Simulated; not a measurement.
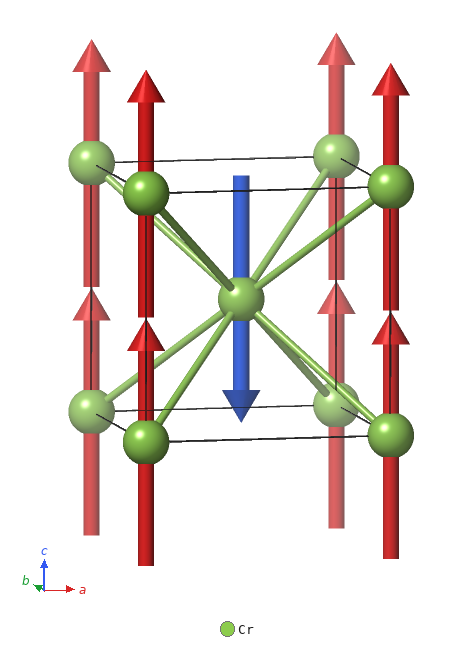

Structure drawing (ball-and-stick), viewed slightly off an axis. Thin lines show the simulation cell, with boundary atoms drawn in all their periodic places. Arrows are the site magnetic moments above 0.25 μB; longer means larger, and red and blue are up and down (without spin-orbit coupling the axis itself is arbitrary).

This is the state reached for Cr. The calculation used DFT, r2SCAN, plane waves (500 eV) with PAW, scalar-relativistic, with k-points on a 6×6×6 grid, Fermi-Dirac smearing of 0.1 eV, collinear spins.

Q: Describe the spin arrangement.

A: Antiferromagnetic (within this cell). Site moments: 1 Cr +2.5 μB and 1 Cr −2.5 μB. The net spin moment of the whole cell is 0.0 μB.

Starting structure: a structure as deposited in the Crystallography Open Database. Earlier steps of the study may have refined or changed the cell and positions. The program was used for an electronic-structure calculation on it.

Run time: the run behind this (2 atoms in its input) took 3 s of wall time on 4 threads (processor not recorded). The program was a development build.
